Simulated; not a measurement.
In doubt: masses and optical values from hybrid runs of this build are listed as unsure (in some of the runs), which bears on the screening that GW takes from such a start.

Consider Sr2TaGaO6 (I4/m).

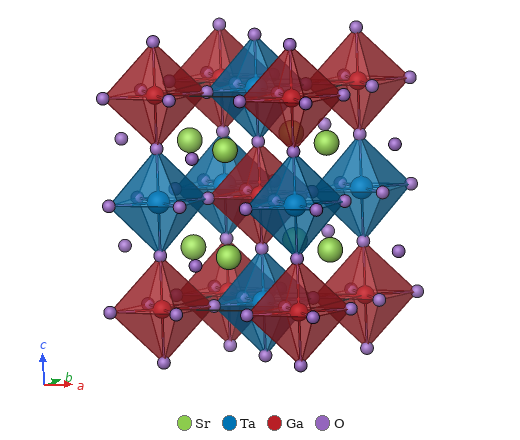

The structure (strontium green, tantalum blue, gallium red, oxygen purple). Some periodic images of atoms are drawn too.

```yaml
crystal:
  lattice:
    - [-2.78769, 2.78769, 3.94745]
    - [2.78769, -2.78769, 3.94745]
    - [2.78769, 2.78769, -3.94745]
  atoms:
    - { symbol: Sr, position: [0.75000, 0.25000, 0.50000] }
    - { symbol: Sr, position: [0.25000, 0.75000, 0.50000] }
    - { symbol: Ta, position: [0.50000, 0.50000, 0.00000] }
    - { symbol: Ga, position: [0.00000, 0.00000, 0.00000] }
    - { symbol: O, position: [0.24990, 0.24990, 0.00000] }
    - { symbol: O, position: [0.75010, 0.75010, 0.00000] }
    - { symbol: O, position: [0.23270, 0.26710, 0.49980] }
    - { symbol: O, position: [0.26710, 0.76730, 0.03440] }
    - { symbol: O, position: [0.76730, 0.73290, 0.50020] }
    - { symbol: O, position: [0.73290, 0.23270, 0.96560] }
```

The cell and positions come from the Crystallography Open Database and are kept as given unless a step says otherwise. Spin-orbit coupling is left out unless a run names it.

Gaps computed with an electronic-structure code without a self-energy: HSE06 5.65 eV, r2SCAN 4.57 eV and PBE0 6.41 eV.

What gap should G0W0 on HSE06 give (4×4×4 mesh, 262 empty bands, screening to 96 eV, PAW set soft_1 files)?

About 6.30 eV: on its mesh the run moves the gap from 5.65 eV by +0.66 eV. Among the scalar-relativistic levels given, PBE0 is nearest (+0.11 eV). Bands and cutoff are finite, so the gap is not at the basis limit. The miss can reach some tenths of an eV and take either sign; the mesh is an error of its own. The many-body steps are scalar-relativistic: spin-orbit coupling is not in them.

Wall times in the study that this comes from, which may hold more runs than are used here (Sr2TaGaO6, 10 atoms), all on 1 × NVIDIA H100 80GB HBM3 (shared by up to 6 runs) with 2 threads of AMD EPYC 7R13 (Zen 3), shared host:

| run | level | k-mesh | cutoff | empty bands | screening cutoff | frequencies | wall time |
| --- | --- | --- | --- | --- | --- | --- | --- |
| SCF and bands | HSE06 | 4×4×4 | 420 eV | – | – | – | 38 s |
| SCF and bands | r2SCAN | 6×6×6 | 500 eV | – | – | – | 18 s |
| G0W0 | HSE06 | 4×4×4 | 420 eV | 262 | 96 eV | contour deformation | 93 s |
| SCF and bands | PBE0 | 4×4×4 | 420 eV | – | – | – | 43 s |

[Paths, hosts, dates, memory and timing lines, banners, echoed tables and standing remarks are left out of the program output.]

[Logs are printed without paths, hosts, clocks, repeated set-up lines and the standing remarks that a program may print on its own settings, such as how far it seeks lower states.]

[Runs of the session that timed out or met a known fault of the program may be left out.]

[Cells called generated may have been cut or substituted from an entry of the Crystallography Open Database or the Materials Project.]

[Hosts, paths, dates, database ids (printed as entryN), source tags and the programs' standing remarks are cut or masked in the printed files.]
